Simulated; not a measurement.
Run report: CF4, field-gradient calculation

CF4 (C2/c, 10 atoms in the cell), computed with DFT, PBE, plane-wave PAW, default files, scalar-relativistic, no spin polarisation.

The structure derives from a Materials Project entry. Figures and captions count atoms from 1; the log counts them from 0 in places.

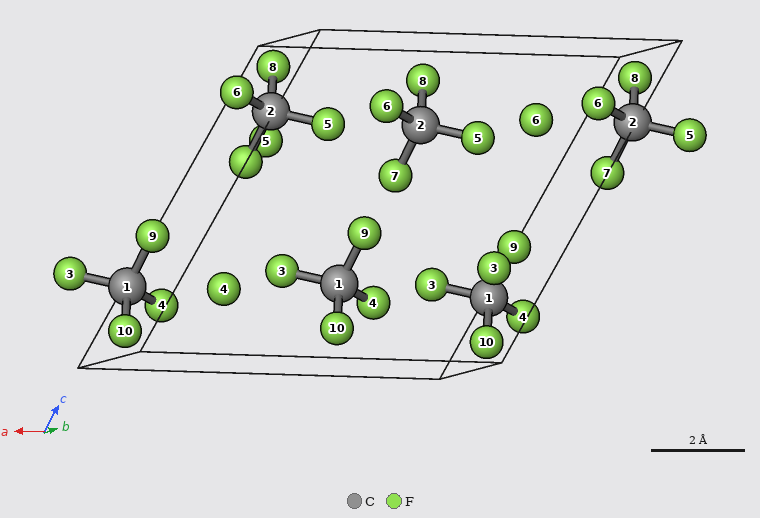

Figure 1. The structure as given in the input (ball-and-stick view of the cell 2 times as large as that of the calculation, set on its symmetry axes, seen at an oblique angle; bonded neighbours outside the cell are drawn too; atoms are numbered from 1 in the order of the input). Near neighbours in the crystal (not all of them lie inside the picture): C has 4 F at 1.33 Å; F has 1 C at 1.33 Å.

Key numbers:

| quantity | value |
| --- | --- |
| outcome | converged |
| space group (tolerance 0.01 Å) | C2/c (15) |
| electrons treated | 64 |
| free energy | −6965.2366 eV |
| Fermi energy | 2.358 eV |
| gap on the k-point mesh | 9.53 eV |
| pressure | 2.50 GPa |
| field gradient V_zz (10²¹ V/m²) | C −0.0049, C −0.0049, F 27.79, F 27.79, F 27.79, F 27.79, F 27.75, F 27.75 (the first 8 of 10 sites) |
| largest force (length of the vector) | 0.064 eV/Å |
| hardware | 1 thread of Arm Neoverse N1, 54 GiB of memory available, shared host |
| wall time | 44 s |
| peak memory | 0.49 GiB |

Input file:
```yaml
crystal:
  lattice:
    - [4.1292085996, -2.0914402508, 0.0]
    - [4.1292085996, 2.0914402508, 0.0]
    - [-4.1177585202, 0.0, 7.1125039487]
  atoms:
    - { symbol: C, position: [0.93013234, 0.06986766, 0.25] }
    - { symbol: C, position: [0.06986766, 0.93013234, 0.75] }
    - { symbol: F, position: [0.26209899, 0.03449705, 0.29428399] }
    - { symbol: F, position: [0.96550295, 0.73790101, 0.20571601] }
    - { symbol: F, position: [0.73790101, 0.96550295, 0.70571601] }
    - { symbol: F, position: [0.03449705, 0.26209899, 0.79428399] }
    - { symbol: F, position: [0.21923244, 0.71085973, 0.60347829] }
    - { symbol: F, position: [0.28914027, 0.78076756, 0.89652171] }
    - { symbol: F, position: [0.78076756, 0.28914027, 0.39652171] }
    - { symbol: F, position: [0.71085973, 0.21923244, 0.10347829] }
kpoints:
  mp_grid: { grid: [7, 7, 4] }
scf:
  occupations: { method: fermi_dirac, width: 0.01 }
hamiltonian:
  xc: pbe
  pseudopotentials: { kind: paw }
output:
  forces: true
  stress: true
  populations: true
  efg: { contact_densities: true }
  write_density: true
  write_potential: true
  elf: true
  volumetric_format: npy
```

Launch command:
```bash
dft run input.yaml --threads 1 --pin off --max-ram 3072MiB --backend cpu --events-out ev --progress --plain --runs-dir out
```

The program's output:
```
Engine: dft, aarch64-unknown-linux-gnu
Pseudopotentials: kind: paw
Pseudopotential: C, paw, valence charge 4, recommended cutoff 420 eV (normal), C.paw
Pseudopotential: F, paw, valence charge 7, recommended cutoff 420 eV (normal), F.paw
Functional definition: PBE
  parameter kappa = 0.804
  parameter beta = 0.06672455060314922
  exchange = pbe_x(kappa = kappa, mu = beta*pi^2/3)
  correlation = pbe_c(beta = beta)
Crystal: 10 atoms, lattice volume = 122.847 Å³
Basis set: ecut = 420 eV, 2401 PW (Γ), exchange–correlation on 64×64×120 points (8 copies of the dense FFT grid, shifted against one another)
Bands: 42, of which v1, the nominal top of the filled ones, is band 32 counted from 1 (31 counted from 0)
Symmetry: 4 space group operations
Space group: C2/c (ITA 15), of the structure as read, at distance tolerance 5.0e-5 Å
k-points: 60 of 196
Non-local potential: C, projectors of the file, l = 0: 2, l = 1: 2, l = 2: 1
Non-local potential: F, projectors of the file, l = 0: 2, l = 1: 2, l = 2: 1
PAW form: soft (Blöchl's): semilocal exchange-correlation on the pseudo side does not see the compensation charge
PAW one-centre angular grid: C, 110 points (default); XC on 64 Gauss nodes
PAW one-centre angular grid: F, 110 points (default); XC on 64 Gauss nodes
Initial density: superposition of atomic densities (neutral atoms: chi_scale 0, normalization atom), corrected by the library's trained network
Initial wavefunctions: pseudopotential atomic-orbital guess
Functional: x = pbe(κ = 0.804, μ = 0.2195149727645171), c = pbe(β = 0.06672455060314922)
SCF iter   1: F=—  HF=-6965.233891 eV  |F-HF|=—  |Δ(HF+E_count)|=         —  Δρ=3.68e-3  dr2=8.96e-3  ethr=1.77e-3  ⟨swp⟩=6.8  Hψ=10444  notcnv=0  defer=13
preconditioner: auto → Resta (q_TF=auto, 2.447 Å⁻¹)  ε∞=2.7  [insulator: Δε(μ)=9.547 eV  Ē_g=20.846 eV  σ=0.010 eV  W_gap=1.00  n_scr=30 (ndim 8)  ℏωp=26.8 eV  f_vac=0.235  D(μ)=0.00/eV (n_scr^D=0)  ε∞_Penn≈2.7]
SCF iter   2: F=—  HF=-6965.235422 eV  |F-HF|=—  |Δ(HF+E_count)|=   1.53e-3  Δρ=1.53e-3  dr2=1.59e-3  ethr=1.40e-5  ⟨swp⟩=2.7  Hψ=5128  notcnv=0  defer=120
SCF iter   3: F=—  HF=-6965.236329 eV  |F-HF|=—  |Δ(HF+E_count)|=   9.06e-4  Δρ=6.53e-4  dr2=3.27e-4  ethr=2.48e-6  ⟨swp⟩=2.0  Hψ=4301  notcnv=0  defer=120
SCF iter   4: F=—  HF=-6965.236650 eV  |F-HF|=—  |Δ(HF+E_count)|=   3.21e-4  Δρ=1.28e-4  dr2=1.49e-5  ethr=5.10e-7  ⟨swp⟩=2.2  Hψ=4245  notcnv=0  defer=120
SCF iter   5: F=—  HF=-6965.236647 eV  |F-HF|=—  |Δ(HF+E_count)|=   2.56e-6  Δρ=2.00e-5  dr2=3.10e-7  ethr=2.32e-8  ⟨swp⟩=2.0  Hψ=3902  notcnv=0  defer=120
SCF iter   6: F=-6965.236648 eV  HF=-6965.236648 eV  |F-HF|=4.14e-8  |Δ(HF+E_count)|=   9.27e-7  Δρ=5.46e-6  dr2=2.19e-8  ethr=1.56e-10  ⟨swp⟩=13.1  Hψ=16561  notcnv=0
SCF 1 converged in 6 iterations: F = -6965.236648 eV  dr2 = 2.19e-8
  greatest PAW one-centre occupation: 0.934 electrons in one spin orbital (limit 2), on the F atom at site 9 (counted from 0), in its partial waves of l = 0
```

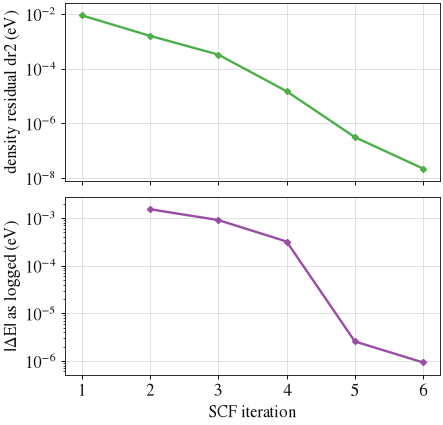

Figure 2. Convergence of the self-consistent field: density residual dr2 and size of the energy change against the SCF iteration. The residual falls at every step.

```
SCF converged after 6 iterations
Free energy (F): -6965.236648 eV
Harris-Foulkes:  -6965.236648 eV  (|F-HF|=4.14e-8)
Internal energy: -6965.236648 eV  (E = F + TS)
E sigma→0 (E₀):  -6965.236648 eV
Fermi energy:    2.358117 eV
--- Per-component energies (eV) ---
  E_band       = -646.422141
  E_kinetic    = 1824.896323
  E_local      = -6128.968017  (includes V_loc(G=0)·N_el)
  E_nonlocal   = 637.112322
  E_hartree    = 2244.407686
  E_xc         = -726.682358
  E_vxc        = -927.348085  (∫ρ·V_xc dr)
  E_paw        = -1801.823047  (= ΣΔE_a)
  E_vpaw       = -540.945558  (= ΣTr[D̂ρ^β])
  E_aug_tail   = 0.016315  (compensation charges beyond the density's cutoff)
  E_ewald      = -3014.195873
  E_smearing   = -0.000000  (= −TS)
  E_closure    = -0.000000  (closes the sum)
  Σ components = -6965.236648   (vs F -6965.236648, Δ=0.00e0)
--- Forces (eV/Å), atoms counted from 1 ---
  atom   1  C     -0.00000000     0.02258738     0.00000000
  atom   2  C      0.00000000    -0.02258738    -0.00000000
  atom   3  F      0.03318017    -0.04153443     0.03528683
  atom   4  F     -0.03318017    -0.04153443    -0.03528683
  atom   5  F     -0.03318017     0.04153443    -0.03528683
  atom   6  F      0.03318017     0.04153443     0.03528683
  atom   7  F     -0.00540446    -0.02513175    -0.03465227
  atom   8  F      0.00540446    -0.02513175     0.03465227
  atom   9  F      0.00540446     0.02513175     0.03465227
  atom  10  F     -0.00540446     0.02513175    -0.03465227
  max |Σ_I F_I| component: 1.39e-17 eV/Å
--- Stress (GPa, compression-positive) ---
        2.497475       0.000000       0.017864
        0.000000       2.546717      -0.000000
        0.017875      -0.000000       2.461025
  P = ⅓ Tr σ = 2.5017 GPa (25.017 kbar)
--- PAW observables at the nuclei: V_zz in 10²¹ V/m², potentials from the cell's mean, atoms counted from 1 ---
  atom   1  C  V_zz =    -0.004876   η = 0.7332   by run symmetry: allowed
            electrostatic potential = -400.653796 V   contact ρ = 865.809550 e/Å³
  atom   2  C  V_zz =    -0.004876   η = 0.7332   by run symmetry: allowed
            electrostatic potential = -400.653796 V   contact ρ = 865.809550 e/Å³
  atom   3  F  V_zz =   +27.792139   η = 0.0059   by run symmetry: allowed
            electrostatic potential = -730.753265 V   contact ρ = 3129.276141 e/Å³
  atom   4  F  V_zz =   +27.792139   η = 0.0059   by run symmetry: allowed
            electrostatic potential = -730.753265 V   contact ρ = 3129.276141 e/Å³
  atom   5  F  V_zz =   +27.792139   η = 0.0059   by run symmetry: allowed
            electrostatic potential = -730.753265 V   contact ρ = 3129.276141 e/Å³
  atom   6  F  V_zz =   +27.792139   η = 0.0059   by run symmetry: allowed
            electrostatic potential = -730.753265 V   contact ρ = 3129.276141 e/Å³
  atom   7  F  V_zz =   +27.750884   η = 0.0026   by run symmetry: allowed
            electrostatic potential = -730.755813 V   contact ρ = 3129.292317 e/Å³
  atom   8  F  V_zz =   +27.750884   η = 0.0026   by run symmetry: allowed
            electrostatic potential = -730.755813 V   contact ρ = 3129.292317 e/Å³
  atom   9  F  V_zz =   +27.750884   η = 0.0026   by run symmetry: allowed
            electrostatic potential = -730.755813 V   contact ρ = 3129.292317 e/Å³
  atom  10  F  V_zz =   +27.750884   η = 0.0026   by run symmetry: allowed
            electrostatic potential = -730.755813 V   contact ρ = 3129.292317 e/Å³
--- Band table (eV; the first three rows and the last of 60) ---
  k-point 0: bands = ["-26.9862", "-26.8936", "-24.0308", "-23.9383", "-23.9300", "-23.9262", "-23.9144", "-23.8925", "-10.7766", "-10.4486", "-8.1775", "-8.1487", "-8.1193", "-8.1158", "-8.0268", "-8.0008", "-4.6664", "-4.5385", "-4.4915", "-4.3780", "-4.2337", "-3.6644", "-3.5633", "-3.3797", "-3.3529", "-3.3322", "-2.9118", "-2.7742", "-2.6732", "-2.6451", "-2.6308", "-2.4957", "7.1066", "9.8346", "10.0521", "10.3349", "10.8477", "10.9451", "11.1399", "11.1770", "12.1713", "12.2666"]
  k-point 1: bands = ["-26.9731", "-26.9076", "-24.0131", "-23.9386", "-23.9370", "-23.9216", "-23.9205", "-23.9006", "-10.7321", "-10.5005", "-8.1708", "-8.1466", "-8.1320", "-8.1224", "-8.0176", "-7.9976", "-4.6420", "-4.5703", "-4.4850", "-4.3204", "-4.1962", "-3.6090", "-3.5516", "-3.5131", "-3.3742", "-3.3603", "-2.8897", "-2.7930", "-2.6970", "-2.6872", "-2.5586", "-2.4909", "7.3741", "9.0356", "10.4023", "10.5381", "10.7601", "10.9809", "11.0814", "11.1303", "12.1821", "12.2439"]
  k-point 2: bands = ["-26.9408", "-26.9408", "-23.9722", "-23.9722", "-23.9311", "-23.9311", "-23.9119", "-23.9119", "-10.6200", "-10.6200", "-8.1539", "-8.1539", "-8.1369", "-8.1369", "-8.0017", "-8.0017", "-4.5974", "-4.5974", "-4.4350", "-4.4350", "-3.8534", "-3.8534", "-3.5358", "-3.5358", "-3.4000", "-3.4000", "-2.8398", "-2.8398", "-2.7074", "-2.7074", "-2.5033", "-2.5033", "8.0884", "8.0884", "10.5730", "10.5730", "10.8794", "10.8794", "11.0497", "11.0497", "12.2061", "12.2061"]
  k-point 59: bands = ["-26.8873", "-26.8873", "-24.0198", "-24.0198", "-23.9559", "-23.9559", "-23.9383", "-23.9383", "-10.4480", "-10.4480", "-8.1636", "-8.1636", "-7.9792", "-7.9792", "-7.9482", "-7.9482", "-4.6912", "-4.6912", "-4.5743", "-4.5743", "-4.1055", "-4.1055", "-3.7287", "-3.7287", "-3.5257", "-3.5257", "-2.6795", "-2.6795", "-2.5834", "-2.5834", "-2.4699", "-2.4699", "9.5532", "9.5532", "10.2897", "10.2897", "10.6147", "10.6147", "10.8877", "10.8877", "12.1805", "12.1805"]
--- Löwdin populations: 10 sites ---
  site symbol       q [e]
     0      C      2.8849
     1      C      2.8849
     2      F      7.2103
     3      F      7.2103
     4      F      7.2103
     5      F      7.2103
     6      F      7.2117
     7      F      7.2117
     8      F      7.2117
     9      F      7.2117
  spilling = 0.008466 (of n_electrons = 64.000000)
```

File rho_z.tsv:
```
# z_ang	rho[e/angstrom^3]
# format = dft-planar-average/11
# lattice	4.129208600	-2.091440251	0.000000000
# lattice	4.129208600	2.091440251	0.000000000
# lattice	-4.117758520	0.000000000	7.112503949
# sites	10
# site	6	3.099768970	-1.799192178	1.778125987
# site	6	1.040889709	1.799192178	5.334377962
# site	9	0.012916512	-0.476015858	2.093096041
# site	9	6.186621427	-0.476015858	1.463155933
# site	9	4.127742167	0.476015858	5.019407908
# site	9	-2.045962748	0.476015858	5.649348015
# site	9	1.355566716	1.028209103	4.292241721
# site	9	0.726212703	1.028209103	6.376514202
# site	9	2.785091963	-1.028209103	2.820262228
# site	9	3.414445976	-1.028209103	0.735989746
0.000000	1.053407e-1
0.136975	1.209780e-1
0.273950	1.725088e-1
0.410925	2.639608e-1
0.547900	3.835148e-1
0.684875	4.997647e-1
0.821849	5.740367e-1
0.958824	5.898050e-1
1.095799	5.743251e-1
1.232774	5.765710e-1
1.369749	6.202049e-1
1.506724	6.875245e-1
1.643699	7.454546e-1
1.780674	7.761990e-1
1.917649	7.845817e-1
2.054624	7.849883e-1
2.191598	7.845817e-1
2.328573	7.761990e-1
2.465548	7.454546e-1
2.602523	6.875245e-1
2.739498	6.202049e-1
2.876473	5.765710e-1
3.013448	5.743251e-1
3.150423	5.898050e-1
3.287398	5.740367e-1
3.424373	4.997647e-1
3.561348	3.835148e-1
3.698322	2.639608e-1
3.835297	1.725088e-1
3.972272	1.209780e-1
4.109247	1.053407e-1
4.246222	1.209780e-1
4.383197	1.725088e-1
4.520172	2.639608e-1
4.657147	3.835148e-1
4.794122	4.997647e-1
4.931097	5.740367e-1
5.068071	5.898050e-1
5.205046	5.743251e-1
5.342021	5.765710e-1
5.478996	6.202049e-1
5.615971	6.875245e-1
5.752946	7.454546e-1
5.889921	7.761990e-1
6.026896	7.845817e-1
6.163871	7.849883e-1
6.300846	7.845817e-1
6.437820	7.761990e-1
6.574795	7.454546e-1
6.711770	6.875245e-1
6.848745	6.202049e-1
6.985720	5.765710e-1
7.122695	5.743251e-1
7.259670	5.898050e-1
7.396645	5.740367e-1
7.533620	4.997647e-1
7.670595	3.835148e-1
7.807570	2.639608e-1
7.944544	1.725088e-1
8.081519	1.209780e-1
```

File v_z.tsv:
```
# z_ang	v_es[eV]	v_tot[eV]
# format = dft-planar-average/11
# xc	pbe
# density_cutoff_ev	1680
# datasets	C=:simpson_from_first_knot:soft	F=:simpson_from_first_knot:soft
# lattice	4.129208600	-2.091440251	0.000000000
# lattice	4.129208600	2.091440251	0.000000000
# lattice	-4.117758520	0.000000000	7.112503949
# sites	10
# site	6	3.099768970	-1.799192178	1.778125987
# site	6	1.040889709	1.799192178	5.334377962
# site	9	0.012916512	-0.476015858	2.093096041
# site	9	6.186621427	-0.476015858	1.463155933
# site	9	4.127742167	0.476015858	5.019407908
# site	9	-2.045962748	0.476015858	5.649348015
# site	9	1.355566716	1.028209103	4.292241721
# site	9	0.726212703	1.028209103	6.376514202
# site	9	2.785091963	-1.028209103	2.820262228
# site	9	3.414445976	-1.028209103	0.735989746
0.000000	6.944632e0	1.040481e0
0.136975	6.571606e0	5.485795e-1
0.273950	5.806220e0	-5.008695e-1
0.410925	4.977325e0	-1.686159e0
0.547900	4.193411e0	-2.847456e0
0.684875	3.548392e0	-3.834777e0
0.821849	3.069672e0	-4.677998e0
0.958824	2.434997e0	-5.800211e0
1.095799	1.605729e0	-7.151574e0
1.232774	8.706528e-1	-8.315074e0
1.369749	1.485850e-1	-9.382968e0
1.506724	-5.775627e-1	-1.038897e1
1.643699	-1.539012e0	-1.157250e1
1.780674	-2.972698e0	-1.320744e1
1.917649	-4.154512e0	-1.454026e1
2.054624	-4.558890e0	-1.499695e1
2.191598	-4.154512e0	-1.454026e1
2.328573	-2.972698e0	-1.320744e1
2.465548	-1.539012e0	-1.157250e1
2.602523	-5.775627e-1	-1.038897e1
2.739498	1.485850e-1	-9.382968e0
2.876473	8.706528e-1	-8.315074e0
3.013448	1.605729e0	-7.151574e0
3.150423	2.434997e0	-5.800211e0
3.287398	3.069672e0	-4.677998e0
3.424373	3.548392e0	-3.834777e0
3.561348	4.193411e0	-2.847456e0
3.698322	4.977325e0	-1.686159e0
3.835297	5.806220e0	-5.008695e-1
3.972272	6.571606e0	5.485795e-1
4.109247	6.944632e0	1.040481e0
4.246222	6.571606e0	5.485795e-1
4.383197	5.806220e0	-5.008695e-1
4.520172	4.977325e0	-1.686159e0
4.657147	4.193411e0	-2.847456e0
4.794122	3.548392e0	-3.834777e0
4.931097	3.069672e0	-4.677998e0
5.068071	2.434997e0	-5.800211e0
5.205046	1.605729e0	-7.151574e0
5.342021	8.706528e-1	-8.315074e0
5.478996	1.485850e-1	-9.382968e0
5.615971	-5.775627e-1	-1.038897e1
5.752946	-1.539012e0	-1.157250e1
5.889921	-2.972698e0	-1.320744e1
6.026896	-4.154512e0	-1.454026e1
6.163871	-4.558890e0	-1.499695e1
6.300846	-4.154512e0	-1.454026e1
6.437820	-2.972698e0	-1.320744e1
6.574795	-1.539012e0	-1.157250e1
6.711770	-5.775627e-1	-1.038897e1
6.848745	1.485850e-1	-9.382968e0
6.985720	8.706528e-1	-8.315074e0
7.122695	1.605729e0	-7.151574e0
7.259670	2.434997e0	-5.800211e0
7.396645	3.069672e0	-4.677998e0
7.533620	3.548392e0	-3.834777e0
7.670595	4.193411e0	-2.847456e0
7.807570	4.977325e0	-1.686159e0
7.944544	5.806220e0	-5.008695e-1
8.081519	6.571606e0	5.485795e-1
```

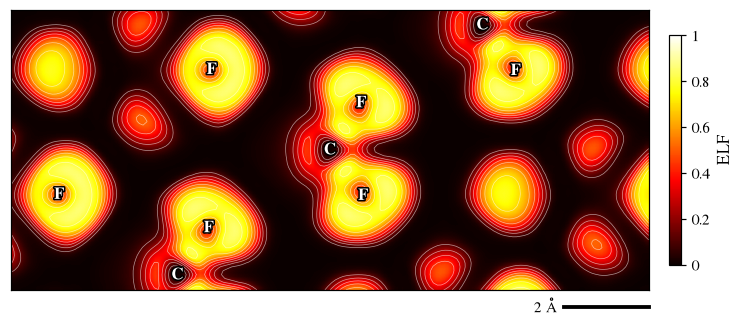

Figure 3. ELF on the (111) plane of the conventional cell. The fields are those of the smooth PAW valence density.

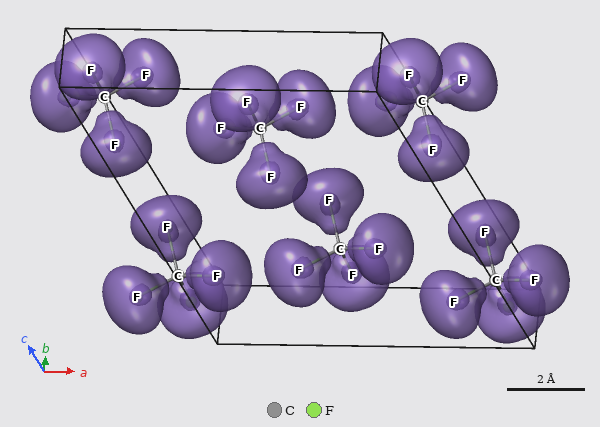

Figure 4. Isosurface of the electron localisation function at 0.65 (purple), seen at an oblique angle. Only the valence region is drawn (cores and ρ < 0.01 e/Å³ removed). Sticks mark near contacts. The outline is the cell set on symmetry axes. Along the contacts the grid gives the following. C–F (1.33 Å): the ELF peaks at about 0.85 between the atoms (a polar covalent bond).
